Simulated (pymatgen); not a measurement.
# Site occupancy in a powder pattern: I for F in MnN₂H₈SO₄F₃

MnN₂H₈SO₄F₃ in the monoclinic space group P2₁/c, a = 7.308 Å, b = 11.327 Å, c = 8.870 Å and β = 90.6° (computed by DFT). Kinematic patterns for Cu Kα₁ radiation (1.5406 Å), with 10 %, 20 % and 40 % of the F atoms replaced at random by I. Each pattern is scaled to its strongest line.

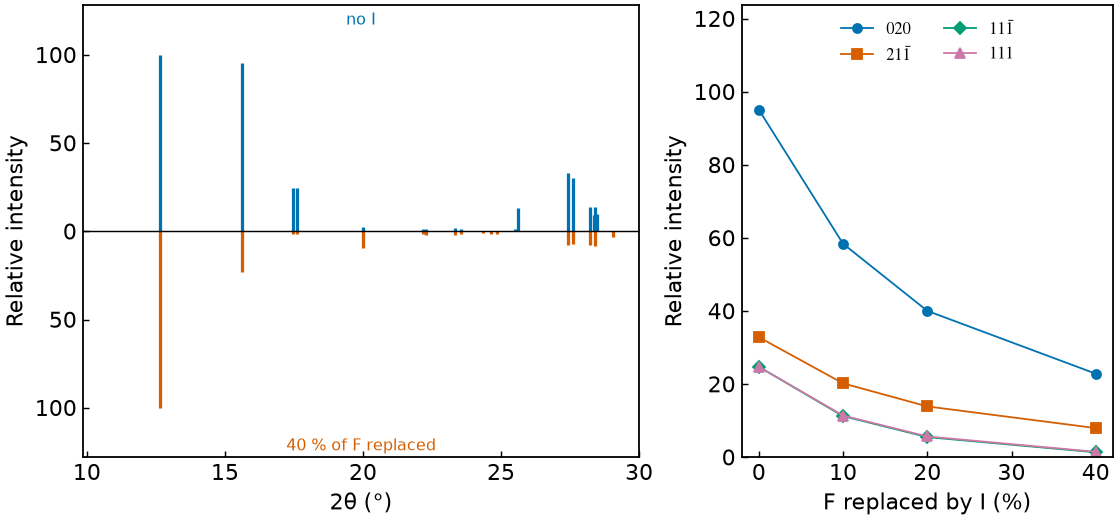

(020) at 15.63° changes most, from 95 % of the strongest line to 23 %. I has 53 electrons, F 9, so the site scatters X-rays more strongly, and lines in which it adds to or cancels the other atoms grow or fade. The cell was kept fixed, so the lines stay where they are; in a real solid solution the lattice constants would change too and shift them. Whether MnN₂H₈SO₄F₃ takes this structure at room conditions isn't tested here.

Run times and hardware (pymatgen, X-ray powder pattern, MnH8SN2O4F3): 4 runs, 2.3 to 2.5 s each, on 1 thread of Arm Neoverse N1, shared host.
